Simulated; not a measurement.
## Sn15IrO32: geometry relaxation (part 1 of 3)

System: Sn15IrO32 (defect cell, 48 atoms in the cell).
Method: DFT PBE, scalar-relativistic, plane waves, PAW, spin-polarised.

The structure derives from a Materials Project entry. It belongs to a series of runs on one base structure; here: Ir on a Sn site (c), charge +0, atoms relaxed at the host's cell, started again with a moment of 3 μB.

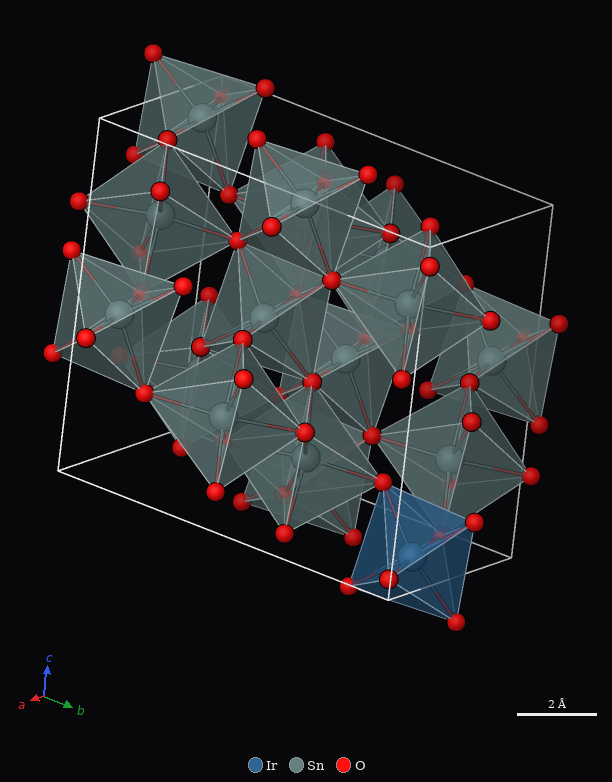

*The input geometry (polyhedral view of the cell of the calculation, seen slightly off an axis; polyhedra are completed across the faces of the cell). An atom can appear more than once, as a periodic image.*

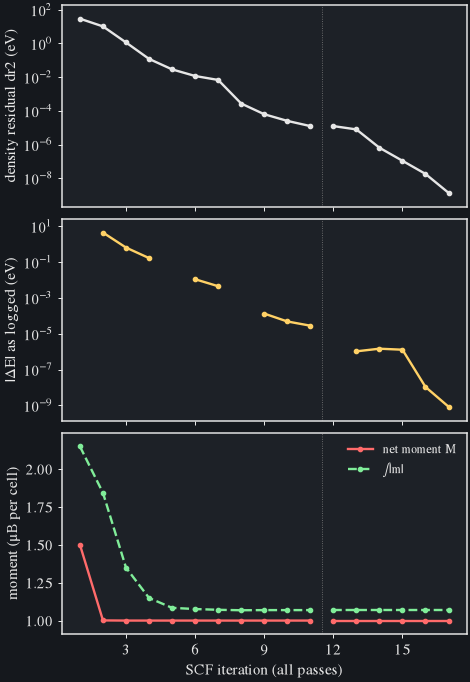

*Convergence of the self-consistent field: density residual dr2, size of the energy change and magnetic moment against the SCF iteration. The dotted lines part the SCF passes of the relaxation: geometry steps, rejected trials and re-solves on a re-selected basis.*

The passes take 11 and 6 iterations. The net moment goes from 1.5 to 1.0 μB per cell.

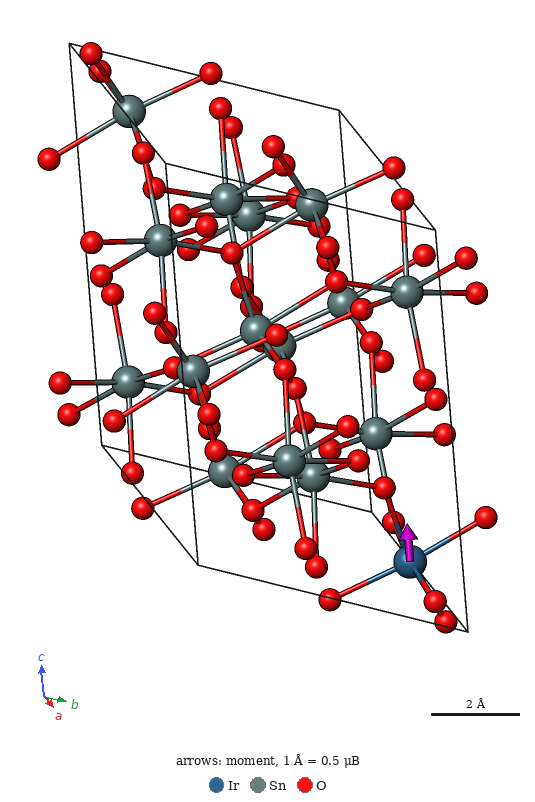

*Magnetic moments of the sites as pink arrows (ball-and-stick view of the cell of the calculation, seen slightly off an axis; bonded neighbours outside the cell are drawn too); small moments hardly show. The run is collinear, so the axis drawn is arbitrary.*

Site moments: Ir1 (0.45 μB); O21, O25 (0.08 μB); O33, O45 (0.05 μB). They are counted near the atoms and needn't add up to the moment of the cell. Atoms are counted from 1 in the order of the input.

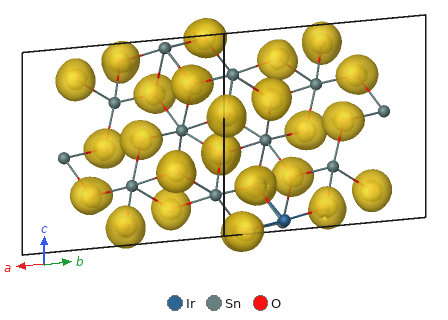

*Isosurface of the ELF at 0.75 (yellow), seen along [110]. Core shells and regions of very low density are left out. Sticks mark near contacts. The outline is the calculation cell.*

Along the contacts the grid gives the following. Ir–O (2.00 Å): the ELF is about 0.20 at the midpoint. Sn–O (2.06 Å): the ELF is about 0.25 at the midpoint. The fields are those of the smooth PAW valence density.

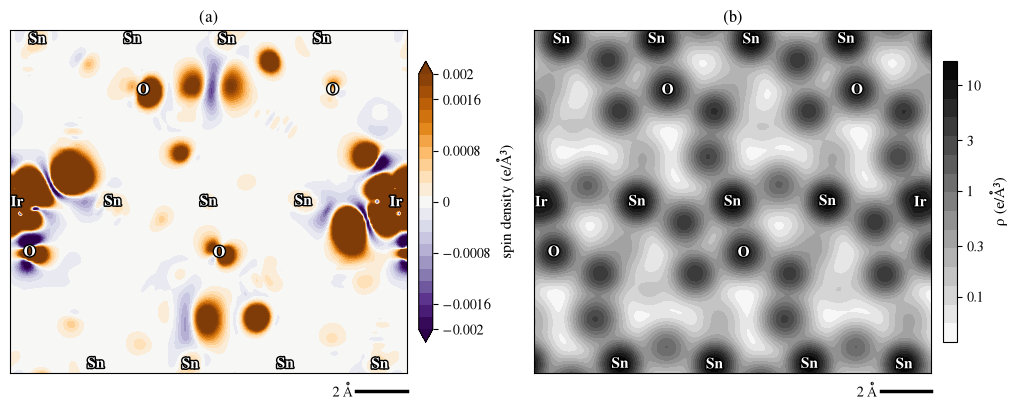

*(a) spin density (up minus down); (b) valence electron density on the (111) plane of the calculation cell.*

Atoms in the plane: Ir, Sn and O. Sn–O (2.08 Å): ρ is about 0.64 e/Å³ halfway. Ir–O (2.05 Å): ρ at the midpoint is about 0.77 e/Å³. Sn–O (2.08 Å): the density is about 0.64 e/Å³ at the midpoint. Away from the nuclei the density in this plane falls to 0.04 e/Å³ at its lowest. The spin density sits on Ir: +0.4 μB in one cell of 48 atoms. The cell of the calculation (48 atoms) carries 1.0 μB net.

These pictures come from the run below.

## Input file
```yaml
crystal:
  lattice:
    - [-4.7892441572, 5.8241797358, 5.3055797788]
    - [-4.7892441572, -5.8241797358, -5.3055797788]
    - [4.7892441572, -5.8241797358, 5.3055797788]
  atoms:
    - { symbol: Ir, position: [0.625, 0.9257313793, 0.0507313793], spin: 3.0 }
    - { symbol: Sn, position: [0.125, 0.9182567445, 0.5432567445] }
    - { symbol: Sn, position: [0.125, 0.416357269, 0.041357269] }
    - { symbol: Sn, position: [0.625, 0.4160327411, 0.5410327411] }
    - { symbol: Sn, position: [0.1288218416, 0.5852461113, 0.7081604639] }
    - { symbol: Sn, position: [0.6265885131, 0.5853319606, 0.2073034459] }
    - { symbol: Sn, position: [0.6234114869, 0.0807149327, 0.7087434475] }
    - { symbol: Sn, position: [0.1211781584, 0.0793386223, 0.2064242697] }
    - { symbol: Sn, position: [0.3745674806, 0.0834203002, 0.9563503149] }
    - { symbol: Sn, position: [0.8754325194, 0.0817828343, 0.4588528196] }
    - { symbol: Sn, position: [0.8754978276, 0.5810353224, 0.9561604559] }
    - { symbol: Sn, position: [0.3745021724, 0.5806626284, 0.4555374948] }
    - { symbol: Sn, position: [0.3761682193, 0.9170106437, 0.2937527656] }
    - { symbol: Sn, position: [0.8706316379, 0.9157263282, 0.7931495701] }
    - { symbol: Sn, position: [0.8738317807, 0.4175845463, 0.2908424244] }
    - { symbol: Sn, position: [0.3793683621, 0.4225179322, 0.7950946903] }
    - { symbol: O, position: [0.173208175, 0.8316398167, 0.7353318196] }
    - { symbol: O, position: [0.6753856852, 0.8336839793, 0.2341745496] }
    - { symbol: O, position: [0.6742666898, 0.3304553973, 0.734545871] }
    - { symbol: O, position: [0.1722138447, 0.3293621727, 0.2342723985] }
    - { symbol: O, position: [0.8367193755, 0.9388669441, 0.0171292681] }
    - { symbol: O, position: [0.344795699, 0.937594137, 0.5140824138] }
    - { symbol: O, position: [0.3466349596, 0.4388213081, 0.0143464383] }
    - { symbol: O, position: [0.8472320874, 0.4379350405, 0.5141207276] }
    - { symbol: O, position: [0.4132806245, 0.6804098925, 0.8521475686] }
    - { symbol: O, position: [0.905204301, 0.6692867149, 0.342798438] }
    - { symbol: O, position: [0.9033650404, 0.1677114787, 0.8421863485] }
    - { symbol: O, position: [0.4027679126, 0.1668886402, 0.3407029531] }
    - { symbol: O, position: [0.5746143148, 0.0587888644, 0.9082982941] }
    - { symbol: O, position: [0.076791825, 0.0621236446, 0.4084316417] }
    - { symbol: O, position: [0.0777861553, 0.5620585538, 0.9071483279] }
    - { symbol: O, position: [0.5757333102, 0.5602791812, 0.4061887075] }
    - { symbol: O, position: [0.4307306268, 0.9385849384, 0.0928114296] }
    - { symbol: O, position: [0.9234289409, 0.9381229905, 0.5938034144] }
    - { symbol: O, position: [0.924093329, 0.4374399787, 0.0916116586] }
    - { symbol: O, position: [0.4250955685, 0.4395046393, 0.5931790691] }
    - { symbol: O, position: [0.5951206794, 0.3315817695, 0.1579941932] }
    - { symbol: O, position: [0.0993595398, 0.3344198215, 0.6576580819] }
    - { symbol: O, position: [0.0968868911, 0.8303519804, 0.1555436517] }
    - { symbol: O, position: [0.5937458976, 0.8298753832, 0.6533224108] }
    - { symbol: O, position: [0.1506404602, 0.0582985421, 0.9850602816] }
    - { symbol: O, position: [0.6548793206, 0.0628735138, 0.4864610901] }
    - { symbol: O, position: [0.6562541024, 0.5595765133, 0.9861294856] }
    - { symbol: O, position: [0.1531131089, 0.5586567606, 0.4834650893] }
    - { symbol: O, position: [0.8192693732, 0.1620808028, 0.2578543116] }
    - { symbol: O, position: [0.3265710591, 0.1703744735, 0.7646940496] }
    - { symbol: O, position: [0.325906671, 0.6675183296, 0.2633466498] }
    - { symbol: O, position: [0.8249044315, 0.6680835006, 0.7644090708] }
  host:
    lattice:
      - [4.7892441572, 0.0, 0.0]
      - [0.0, 5.8241797358, 0.0]
      - [0.0, 0.0, 5.3055797788]
    atoms:
      - { symbol: Sn, position: [0.5, 0.6651682922, 0.75] }
      - { symbol: Sn, position: [0.0, 0.8348317078, 0.25] }
      - { symbol: Sn, position: [0.5, 0.3348317078, 0.25] }
      - { symbol: Sn, position: [0.0, 0.1651682922, 0.75] }
      - { symbol: O, position: [0.7301375858, 0.6070668389, 0.0781721786] }
      - { symbol: O, position: [0.2301375858, 0.8929331611, 0.9218278214] }
      - { symbol: O, position: [0.7698624142, 0.8929331611, 0.5781721786] }
      - { symbol: O, position: [0.2698624142, 0.6070668389, 0.4218278214] }
      - { symbol: O, position: [0.7301375858, 0.3929331611, 0.5781721786] }
      - { symbol: O, position: [0.2301375858, 0.1070668389, 0.4218278214] }
      - { symbol: O, position: [0.7698624142, 0.1070668389, 0.0781721786] }
      - { symbol: O, position: [0.2698624142, 0.3929331611, 0.9218278214] }
basis:
  ecutwfc: 420
  xc_grid: 2
kpoints:
  mp_grid: { grid: [2, 2, 2], shift: [0.5, 0.5, 0.5] }
hamiltonian:
  xc: pbe
scf:
  occupations: { method: gaussian, width: 0.01 }
output:
  forces: true
  stress: false
  eigenvalues: true
  populations: true
  charged_corrections:
    defect_position: [0.625, 0.91741585, 0.04241585]
    epsilon: [[13.8612, 0.0, 0.0], [0.0, 13.3865, 0.0], [0.0, 0.0, 13.2159]]
  write_density: true
  write_potential: true
  elf: true
  volumetric_format: npy
magnetization:
  spin_polarized: true
relax:
  adjacent_minimum: "off"
  f_tol: 0.025
  max_steps: 45
```

Launched with:
```bash
dft run input.yaml --threads 4 --pin off --max-ram 10240MiB --backend cpu --events-out ev --progress --plain --runs-dir out
```

## Log
```
Engine: dft, x86_64-unknown-linux-gnu
Pseudopotentials: kind: paw
Pseudopotential: Ir, paw, valence charge 17, recommended cutoff 420 eV (normal), Ir.paw
Pseudopotential: Sn, paw, valence charge 14, recommended cutoff 420 eV (normal), Sn.paw
Pseudopotential: O, paw, valence charge 6, recommended cutoff 420 eV (normal), O.paw
Functional definition: PBE
  parameter kappa = 0.804
  parameter beta = 0.06672455060314922
  exchange = pbe_x(kappa = kappa, mu = beta*pi^2/3)
  correlation = pbe_c(beta = beta)
Crystal: 48 atoms, lattice volume = 591.963 Å³
Basis set: ecut = 420 eV, 11607 PW (Γ), exchange–correlation on 128×128×128 points (8 copies of the dense FFT grid, shifted against one another)
Bands: 259, of which v1, the nominal top of the filled ones, is band 210 counted from 1 (209 counted from 0)
Symmetry: 2 space group operations
Space group: C2 (ITA 5), of the structure as read, at distance tolerance 8.4e-5 Å
Magnetic group: BNS 5.13 (UNI 20), of the structure as read, at distance tolerance 8.4e-5 Å
k-points: 4 of 8 (time reversal used)
Non-local potential: Ir, projectors of the file, l = 0: 3, l = 1: 2, l = 2: 2, l = 3: 1
Non-local potential: Sn, projectors of the file, l = 0: 2, l = 1: 2, l = 2: 2, l = 3: 2
Non-local potential: O, projectors of the file, l = 0: 2, l = 1: 2, l = 2: 1
PAW form: soft (Blöchl's): semilocal exchange-correlation on the pseudo side does not see the compensation charge
PAW one-centre angular grid: Ir, 590 points (default); XC on 64 Gauss nodes
PAW one-centre angular grid: Sn, 590 points (default); XC on 64 Gauss nodes
PAW one-centre angular grid: O, 110 points (default); XC on 64 Gauss nodes
Initial density: superposition of atomic densities (chi_scale 0.1, normalization cell, long waves kept (reshape's long-wave potential 0.06 eV rms))
Starting moments: Σ|m| = 3 μB on 1 of 48 sites
Initial wavefunctions: pseudopotential atomic-orbital guess
Functional: x = pbe(κ = 0.804, μ = 0.2195149727645171), c = pbe(β = 0.06672455060314922)
SCF iter   1: F=—  HF=-120455.470498 eV  |F-HF|=—  |Δ(HF+E_count)|=         —  Δρ=4.37e-2 (↑4.37e-2 ↓4.21e-2)  dr2=2.96e1  dr2_m=5.96e-1  M=1.500 μB ∫|m|=2.148 μB  β_m=0.30  ethr=3.10e-3  ⟨swp⟩=5.2  Hψ=7618  notcnv=0  defer=130
Mixer restart at iter 1: flushing history
preconditioner: auto → Resta (q_TF=auto, 2.576 Å⁻¹)  ε∞=3.6  [insulator: Δε(μ)=0.021 eV  Ē_g=19.225 eV  σ=0.010 eV  W_gap=0.58  n_scr=170 (ndim 8)  ℏωp=30.9 eV  f_vac=0.000  D(μ)=38.36/eV (n_scr^D=390)  ε∞_Penn≈3.6]
spin=Collinear: Resta preconditioning applied to the charge; magnetization (m = ρ↑ − ρ↓) channel mixes plain (no charge-response kernel on spin).
SCF iter   2: F=—  HF=-120451.033471 eV  |F-HF|=—  |Δ(HF+E_count)|=    4.44e0  Δρ=2.98e-2 (↑2.89e-2 ↓2.98e-2)  dr2=1.03e1  dr2_m=5.64e-1  M=1.001 μB ∫|m|=1.842 μB  β_m=0.51  ethr=3.10e-3  ⟨swp⟩=3.0  Hψ=3386  notcnv=0  defer=350
SCF iter   3: F=—  HF=-120450.388642 eV  |F-HF|=—  |Δ(HF+E_count)|=   6.45e-1  Δρ=9.92e-3 (↑9.92e-3 ↓9.92e-3)  dr2=1.15e0  dr2_m=1.11e-1  M=1.000 μB ∫|m|=1.349 μB  β_m=0.58  ethr=2.47e-3  ⟨swp⟩=3.0  Hψ=4105  notcnv=0  defer=347
SCF iter   4: F=—  HF=-120450.555717 eV  |F-HF|=—  |Δ(HF+E_count)|=   1.67e-1  Δρ=3.58e-3 (↑3.58e-3 ↓2.36e-3)  dr2=1.21e-1  dr2_m=1.74e-2  M=1.000 μB ∫|m|=1.149 μB  β_m=0.61  ethr=2.75e-4  ⟨swp⟩=3.0  Hψ=3933  notcnv=0  defer=347
SCF iter   5: F=—  HF=-120450.606809 eV  |F-HF|=—  |Δ(HF+E_count)|=         —  Δρ=2.14e-3 (↑1.41e-3 ↓2.14e-3)  dr2=2.89e-2  dr2_m=9.31e-3  M=1.000 μB ∫|m|=1.084 μB  β_m=0.61  ethr=2.90e-5  ⟨swp⟩=2.1  Hψ=3576  notcnv=0  defer=352
Mixer restart at iter 5: flushing history
SCF iter   6: F=—  HF=-120450.617789 eV  |F-HF|=—  |Δ(HF+E_count)|=   1.10e-2  Δρ=1.13e-3 (↑1.13e-3 ↓7.96e-4)  dr2=1.17e-2  dr2_m=2.15e-3  M=1.000 μB ∫|m|=1.076 μB  β_m=0.66  ethr=6.90e-6  ⟨swp⟩=2.0  Hψ=3076  notcnv=0  defer=352
SCF iter   7: F=—  HF=-120450.622275 eV  |F-HF|=—  |Δ(HF+E_count)|=   4.49e-3  Δρ=7.83e-4 (↑4.97e-4 ↓7.83e-4)  dr2=6.81e-3  dr2_m=6.92e-4  M=1.000 μB ∫|m|=1.071 μB  β_m=0.65  ethr=2.80e-6  ⟨swp⟩=2.0  Hψ=3111  notcnv=0  defer=352
SCF iter   8: F=—  HF=-120450.623669 eV  |F-HF|=—  |Δ(HF+E_count)|=         —  Δρ=1.34e-4 (↑1.12e-4 ↓1.34e-4)  dr2=2.71e-4  dr2_m=9.41e-6  M=1.000 μB ∫|m|=1.068 μB  β_m=0.65  ethr=1.63e-6  ⟨swp⟩=2.0  Hψ=3296  notcnv=0  defer=352
Mixer restart at iter 8: flushing history
SCF iter   9: F=—  HF=-120450.623802 eV  |F-HF|=—  |Δ(HF+E_count)|=   1.33e-4  Δρ=5.54e-5 (↑5.54e-5 ↓5.16e-5)  dr2=6.27e-5  dr2_m=1.86e-6  M=1.000 μB ∫|m|=1.069 μB  β_m=0.67  ethr=6.47e-8  ⟨swp⟩=2.0  Hψ=3105  notcnv=0  defer=352
SCF iter  10: F=—  HF=-120450.623851 eV  |F-HF|=—  |Δ(HF+E_count)|=   4.84e-5  Δρ=3.79e-5 (↑2.84e-5 ↓3.79e-5)  dr2=2.53e-5  dr2_m=8.16e-7  M=1.000 μB ∫|m|=1.069 μB  β_m=0.77  ethr=1.50e-8  ⟨swp⟩=2.0  Hψ=3054  notcnv=0  defer=352
SCF iter  11: F=-120450.623872 eV  HF=-120450.623879 eV  |F-HF|=7.36e-6  |Δ(HF+E_count)|=   2.81e-5  Δρ=2.49e-5 (↑2.46e-5 ↓2.49e-5)  dr2=1.24e-5  dr2_m=2.01e-8  M=1.000 μB ∫|m|=1.069 μB  ethr=3.73e-9  ⟨swp⟩=17.9  Hψ=20043  notcnv=0
SCF 1 converged in 11 iterations: F = -120450.623872 eV  dr2 = 1.24e-5
  greatest PAW one-centre occupation: 1.000 electrons in one spin orbital (limit 2), on the Ir atom at site 0 (counted from 0), in its partial waves of l = 0
relax step   1: F+E_penalty+E_count = -120450.62387154 eV  Δ(F+E_penalty+E_count) = +0.000e0 eV  max|allowed force component| = 6.803e-3 eV/Å  Δτ_max = 0.0000 Å  (11 SCF iters, dr2 threshold 1.56e-5 eV, accepted)
Initial density: handed on by an earlier stage of this run
Starting moments: Σ|m| = 3 μB on 1 of 48 sites; this step starts from the density that it was given
Initial wavefunctions: those handed on with the density
iter 1 solved again at ethr=2.95e-9 eV; its pass at ethr=3.10e-3 eV (dr2=1.24e-5 eV) is discarded
SCF iter   1: F=—  HF=-120450.623879 eV  |F-HF|=—  |Δ(HF+E_count)|=         —  Δρ=2.48e-5 (↑2.46e-5 ↓2.48e-5)  dr2=1.24e-5  dr2_m=1.80e-8  M=1.000 μB ∫|m|=1.069 μB  β_m=0.65  ethr=2.95e-9  ⟨swp⟩=1.0  Hψ=4832  notcnv=0
preconditioner: auto → Resta (q_TF=auto, 2.576 Å⁻¹)  ε∞=3.7  [insulator: Δε(μ)=0.398 eV  Ē_g=18.807 eV  σ=0.010 eV  W_gap=1.00  n_scr=170 (ndim 8)  ℏωp=30.9 eV  f_vac=0.031  D(μ)=0.00/eV (n_scr^D=0)  ε∞_Penn≈3.7]
spin=Collinear: Resta preconditioning applied to the charge; magnetization (m = ρ↑ − ρ↓) channel mixes plain (no charge-response kernel on spin).
SCF iter   2: F=—  HF=-120450.623880 eV  |F-HF|=—  |Δ(HF+E_count)|=   1.04e-6  Δρ=2.15e-5 (↑1.75e-5 ↓2.15e-5)  dr2=7.87e-6  dr2_m=1.12e-7  M=1.000 μB ∫|m|=1.069 μB  β_m=0.35  ethr=2.95e-9  ⟨swp⟩=2.1  Hψ=3103  notcnv=0
SCF iter   3: F=—  HF=-120450.623878 eV  |F-HF|=—  |Δ(HF+E_count)|=   1.46e-6  Δρ=5.06e-6 (↑4.23e-6 ↓5.06e-6)  dr2=6.43e-7  dr2_m=1.52e-8  M=1.000 μB ∫|m|=1.069 μB  β_m=0.67  ethr=1.88e-9  ⟨swp⟩=2.0  Hψ=2800  notcnv=0
SCF iter   4: F=—  HF=-120450.623880 eV  |F-HF|=—  |Δ(HF+E_count)|=   1.28e-6  Δρ=2.73e-6 (↑2.24e-6 ↓2.73e-6)  dr2=1.08e-7  dr2_m=2.35e-9  M=1.000 μB ∫|m|=1.069 μB  β_m=0.55  ethr=1.53e-10  ⟨swp⟩=2.0  Hψ=3733  notcnv=0
iter 5 did not close the SCF: its close was put off for a magnetic moment that had not settled (scf_convergence_deferred on its scf_iter line)
SCF iter   5: F=-120450.623880 eV  HF=-120450.623880 eV  |F-HF|=1.03e-8  |Δ(HF+E_count)|=   1.07e-8  Δρ=1.60e-6 (↑4.66e-7 ↓1.60e-6)  dr2=1.79e-8  dr2_m=2.74e-9  M=1.000 μB ∫|m|=1.069 μB  β_m=0.77  ethr=2.39e-11  ⟨swp⟩=9.0  Hψ=11719  notcnv=0
SCF iter   6: F=-120450.623880 eV  HF=-120450.623880 eV  |F-HF|=2.04e-10  |Δ(HF+E_count)|=  8.44e-10  Δρ=3.83e-7 (↑2.13e-7 ↓3.83e-7)  dr2=1.35e-9  dr2_m=1.62e-10  M=1.000 μB ∫|m|=1.069 μB  ethr=4.28e-12  ⟨swp⟩=5.0  Hψ=10860  notcnv=0
SCF 2 converged in 6 iterations: F = -120450.623880 eV  dr2 = 1.35e-9
```

Timing: the PBE relaxation behind this (48 atoms in its input) took 99 s of wall time on 4 threads of Intel Xeon Platinum 8488C (Sapphire Rapids), with a peak memory of 3.4 GiB. The machine was shared with other jobs. The program was a development build.
